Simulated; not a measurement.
# CH₈S₂Si₂: a spread of methods and bases, part 2 of 2

Gaussian basis; the settings change from run to run. The steps go on from the part before.

**7. B3LYP/def2-TZVPP**

Set apart from the defaults: charge -1, multiplicity 2, atoms shaken by 0.03 Å.

in.yaml reads:

```yaml
crystal:
  periodic: [false, false, false]
  atoms:
    - {symbol: Si, position_ang: [-0.708609, -0.765506, 1.110450]}
    - {symbol: C, position_ang: [0.342343, 0.309781, -0.058670]}
    - {symbol: Si, position_ang: [1.574445, -0.715386, -0.943002]}
    - {symbol: S, position_ang: [-0.632612, 1.128433, -1.283321]}
    - {symbol: S, position_ang: [-1.642886, 2.655597, -0.208929]}
    - {symbol: H, position_ang: [-1.853297, 0.005425, 1.692879]}
    - {symbol: H, position_ang: [0.194716, -1.222855, 2.286599]}
    - {symbol: H, position_ang: [-1.200626, -1.885224, 0.351600]}
    - {symbol: H, position_ang: [0.880676, 1.114432, 0.566271]}
    - {symbol: H, position_ang: [2.363926, -1.546431, -0.041338]}
    - {symbol: H, position_ang: [0.909609, -1.485360, -1.911804]}
    - {symbol: H, position_ang: [2.601760, 0.192265, -1.615260]}
    - {symbol: H, position_ang: [-2.748299, 2.063975, 0.209126]}
basis:
  gaussian: {orbitals: def2-TZVPP}
total_charge: -1
magnetization: {spin_polarized: true, initial_magnetization: 1}
hamiltonian: {xc: {name: B3LYP}}
```

On the command line:

```
$ dft run in.yaml --threads 4 --pin off --events-out ev --progress --plain --max-ram 10444MiB
```

Log, shortened:

```text
Functional definition: B3LYP
  name "B3LYP"
  cite "Stephens, Devlin, Chabalowski & Frisch, J. Phys. Chem. 98, 11623 (1994) doi:10.1021/j100096a001"
  cite "Becke, Phys. Rev. A 38, 3098 (1988) doi:10.1103/PhysRevA.38.3098"
  cite "Lee, Yang & Parr, Phys. Rev. B 37, 785 (1988) doi:10.1103/PhysRevB.37.785"
  cite "Vosko, Wilk & Nusair, Can. J. Phys. 58, 1200 (1980) doi:10.1139/p80-159"
[...]
1826 factors; their error is unknown
[...]
mean field -38596.75546064 eV, -1418.4046013580 hartree, gradient 3.7e-5 eV, S^2 0.752696; 3 other end points of the search recorded, 0 dependent functions left out
reference -38596.75578782 eV, -1418.4046133817 hartree; 38, 37 occupied and 273, 274 virtual orbitals, 1826 factors
Total energy: -38596.75578782 eV, -1418.4046133817 hartree
```

It took 20 s on 4 threads of Arm Neoverse V1, shared host; peak memory 1.5 GiB.

⟨S²⟩ 0.753.

**8. HSE06/aug-cc-pVDZ**

Options: finite nuclei, D3(BJ) with three-body dispersion, the search for lower states set to light.

in.yaml reads:

```yaml
crystal:
  periodic: [false, false, false]
  atoms:
    - {symbol: Si, position_ang: [-0.702143, -0.724551, 1.126294]}
    - {symbol: C, position_ang: [0.342981, 0.339850, -0.017862]}
    - {symbol: Si, position_ang: [1.615428, -0.684220, -0.966345]}
    - {symbol: S, position_ang: [-0.684597, 1.179830, -1.257346]}
    - {symbol: S, position_ang: [-1.624046, 2.677688, -0.243161]}
    - {symbol: H, position_ang: [-1.851225, 0.049746, 1.660991]}
    - {symbol: H, position_ang: [0.120714, -1.211844, 2.266038]}
    - {symbol: H, position_ang: [-1.214169, -1.888392, 0.357080]}
    - {symbol: H, position_ang: [0.904167, 1.093104, 0.545104]}
    - {symbol: H, position_ang: [2.321717, -1.567844, -0.002054]}
    - {symbol: H, position_ang: [0.923209, -1.520123, -1.979701]}
    - {symbol: H, position_ang: [2.592652, 0.206287, -1.641384]}
    - {symbol: H, position_ang: [-2.724388, 2.015770, 0.167147]}
basis:
  gaussian: {orbitals: aug-cc-pVDZ, nuclear_model: gaussian}
hamiltonian: {xc: {name: HSE06}, dispersion: d3bjatm}
scf: {lower_state_search: light}
output: {forces: true}
```

Launched as before.

Log, shortened:

```text
Functional definition: HSE06
  name "HSE06"
  cite "Heyd, Scuseria & Ernzerhof, J. Chem. Phys. 118, 8207 (2003) doi:10.1063/1.1564060"
  cite "Krukau, Vydrov, Izmaylov & Scuseria, J. Chem. Phys. 125, 224106 (2006) doi:10.1063/1.2404663"
  cite "Heyd & Scuseria, J. Chem. Phys. 120, 7274 (2004) doi:10.1063/1.1668634"
  cite "Ernzerhof & Perdew, J. Chem. Phys. 109, 3313 (1998) doi:10.1063/1.476928"
  cite "Perdew, Burke & Ernzerhof, Phys. Rev. Lett. 77, 3865 (1996) doi:10.1103/PhysRevLett.77.3865"
  parent pbe
[...]
  # The whole range is PBE's own exchange, as in plane waves. The composition of these papers is wPBEh.
[...]
2026 factors; integrals over basis functions are off by at most 9.6e-4 eV
262 factors; integrals over basis functions are off by at most 6.5e-7 eV
[...]
Atom 3 at    -0.684597     1.179830    -1.257346 Å, force     0.104069    -0.319540    -0.603163 eV/Å
Atom 4 at    -1.624046     2.677688    -0.243161 Å, force    -0.026249     0.670933     0.243774 eV/Å
Atom 5 at    -1.851225     0.049746     1.660991 Å, force    -0.164037     0.113136     0.075965 eV/Å
Atom 6 at     0.120714    -1.211844     2.266038 Å, force     0.121218    -0.065602     0.161189 eV/Å
Atom 7 at    -1.214169    -1.888392     0.357080 Å, force    -0.071034    -0.163228    -0.108913 eV/Å
Atom 8 at     0.904167     1.093104     0.545104 Å, force     0.111874     0.163691     0.114982 eV/Å
Atom 9 at     2.321717    -1.567844    -0.002054 Å, force     0.098061    -0.124550     0.139898 eV/Å
Atom 10 at     0.923209    -1.520123    -1.979701 Å, force    -0.102202    -0.120808    -0.143503 eV/Å
Atom 11 at     2.592652     0.206287    -1.641384 Å, force     0.134856     0.127112    -0.092850 eV/Å
Atom 12 at    -2.724388     2.015770     0.167147 Å, force    -0.275686    -0.171929     0.102297 eV/Å
Dipole moment:     0.054736    -0.112817     0.223834 e Å
```

Wall time 7 s (4 threads of Arm Neoverse V1, shared host); peak memory 0.84 GiB.

Largest force 0.714 eV/Å, dipole 1.23 D.

**9. LC-wPBE/def2-TZVP**

Changes to in.yaml since step 8:

```diff
@@ -17,5 +17,3 @@
 basis:
-  gaussian: {orbitals: aug-cc-pVDZ, nuclear_model: gaussian}
-hamiltonian: {xc: {name: HSE06}, dispersion: d3bjatm}
-scf: {lower_state_search: light}
-output: {forces: true}
+  gaussian: {orbitals: def2-TZVP}
+hamiltonian: {xc: {name: LC-wPBE}}
```

Same command.

Log, shortened:

```text
Functional definition: LC-wPBE
  name "LC-wPBE"
  cite "Vydrov & Scuseria, J. Chem. Phys. 125, 234109 (2006) doi:10.1063/1.2409292"
  cite "Heyd & Scuseria, J. Chem. Phys. 120, 7274 (2004) doi:10.1063/1.1668634"
  cite "Ernzerhof & Perdew, J. Chem. Phys. 109, 3313 (1998) doi:10.1063/1.476928"
  cite "Perdew, Burke & Ernzerhof, Phys. Rev. Lett. 77, 3865 (1996) doi:10.1103/PhysRevLett.77.3865"
  parent pbe
[...]
1558 factors; their error is unknown
560 factors; integrals over basis functions are off by at most 1.9e-5 eV
[...]
mean field -38583.17349083 eV, -1417.9054731736 hartree, gradient 4.4e-5 eV, S^2 0.000000; 0 other end points of the search recorded, 0 dependent functions left out
reference -38583.17349083 eV, -1417.9054731739 hartree; 37, 37 occupied and 190, 190 virtual orbitals, 1558 factors
Total energy: -38583.17349083 eV, -1417.9054731739 hartree
```

It took 3.2 s on 4 threads of Arm Neoverse V1, shared host.

**10. r2SCAN0/6-31G***

Set apart from the defaults: atoms shaken by 0.03 Å, finite nuclei, D3(BJ) with three-body dispersion.

in.yaml reads:

```yaml
crystal:
  periodic: [false, false, false]
  atoms:
    - {symbol: Si, position_ang: [-0.682187, -0.746660, 1.113641]}
    - {symbol: C, position_ang: [0.378299, 0.339560, -0.008639]}
    - {symbol: Si, position_ang: [1.611174, -0.695513, -0.934540]}
    - {symbol: S, position_ang: [-0.689892, 1.166378, -1.199618]}
    - {symbol: S, position_ang: [-1.580615, 2.703655, -0.232559]}
    - {symbol: H, position_ang: [-1.847590, 0.072593, 1.676608]}
    - {symbol: H, position_ang: [0.075167, -1.191034, 2.269572]}
    - {symbol: H, position_ang: [-1.235615, -1.879193, 0.358038]}
    - {symbol: H, position_ang: [0.886512, 1.102067, 0.504607]}
    - {symbol: H, position_ang: [2.326797, -1.575855, -0.049143]}
    - {symbol: H, position_ang: [0.959002, -1.504135, -1.997438]}
    - {symbol: H, position_ang: [2.626559, 0.237497, -1.653714]}
    - {symbol: H, position_ang: [-2.770697, 2.023153, 0.198949]}
basis:
  gaussian: {orbitals: "6-31G*", nuclear_model: gaussian}
hamiltonian: {xc: {name: r2SCAN0}, dispersion: d3bjatm}
```

Launched as before.

Log, shortened:

```text
Functional definition: r2SCAN0
  name "r2SCAN0"
  cite "Bursch, Neugebauer, Ehlert & Grimme, J. Chem. Phys. 156, 134105 (2022) doi:10.1063/5.0086040"
  cite "Furness, Kaplan, Ning, Perdew & Sun, J. Phys. Chem. Lett. 11, 8208 (2020) doi:10.1021/acs.jpclett.0c02405"
  cite "Furness, Kaplan, Ning, Perdew & Sun, J. Phys. Chem. Lett. 11, 9248 (2020) doi:10.1021/acs.jpclett.0c03077"
  parent r2scan
[...]
1065 factors; integrals over basis functions are off by at most 7.4e-4 eV
[...]
mean field -38586.65791334 eV, -1418.0335233392 hartree, gradient 1.3e-5 eV, S^2 0.000000; 0 other end points of the search recorded, 0 dependent functions left out
reference -38586.65792296 eV, -1418.0335236927 hartree; 37, 37 occupied and 70, 70 virtual orbitals, 1065 factors
Total energy: -38586.80761246 eV, -1418.0390246802 hartree
```

Wall time 2.9 s (4 threads of Arm Neoverse V1, shared host).

**11. All runs side by side**

| level | charge | multiplicity | geometry | functions | energy (eV) | time |
| --- | --- | --- | --- | --- | --- | --- |
| r2SCAN50/cc-pVTZ-DK | 1 | 2 | relaxed | 278 | -38674.274 | 95 s |
| PBE0/6-31G* | 0 | 1 | relaxed | 107 | -38575.834 | 2.1 s |
| wB97M-V/def2-mTZVPP | 0 | 1 | relaxed, point charge | 167 | -38590.984 | 6.5 s |
| MP2/aug-pcseg-2 | 0 | 1 | relaxed | 430 | -38546.466 | 31 s |
| B2PLYP/6-31G* | 0 | 1 | shaken | 107 | -38571.832 | 5.5 s |
| B3LYP/def2-TZVPP | -1 | 2 | shaken | 311 | -38596.756 | 20 s |
| HSE06/aug-cc-pVDZ | 0 | 1 | relaxed | 203 | -38577.257 | 7 s |
| LC-wPBE/def2-TZVP | 0 | 1 | relaxed | 227 | -38583.173 | 3.2 s |
| r2SCAN0/6-31G* | 0 | 1 | shaken | 107 | -38586.808 | 2.9 s |

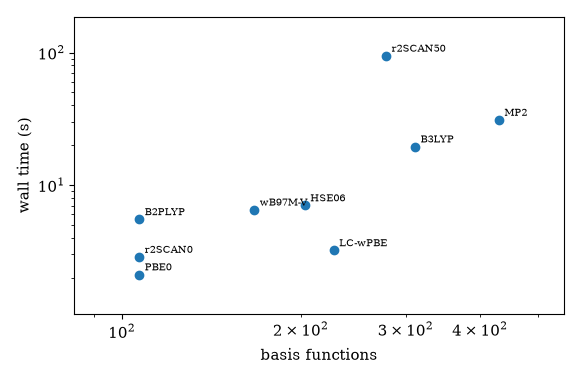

Wall time against the number of basis functions (shared host).

**12. What came out**

This closing draws on all 2 parts.

```
                                         quantity                      value
                                             runs                          9
                                         quickest         PBE0/6-31G*, 2.1 s
                                          slowest  r2SCAN50/cc-pVTZ-DK, 95 s
spread of total energies, same state and geometry                    36.7 eV
                  dipole, same state and geometry             1.23 to 1.48 D
```

In words: Run time spans a factor of 45, from PBE0/6-31G* to r2SCAN50/cc-pVTZ-DK. The jobs differ in tasks and options as well as level. The totals spread over 37 eV; they can't be compared across methods or bases. At the PBE0-D4/def2-TZVP geometry and in the same state, the sound runs without point charges leave forces up to 0.71 eV/Å (HSE06/aug-cc-pVDZ), against 7.1 eV/Å where the atoms were moved.
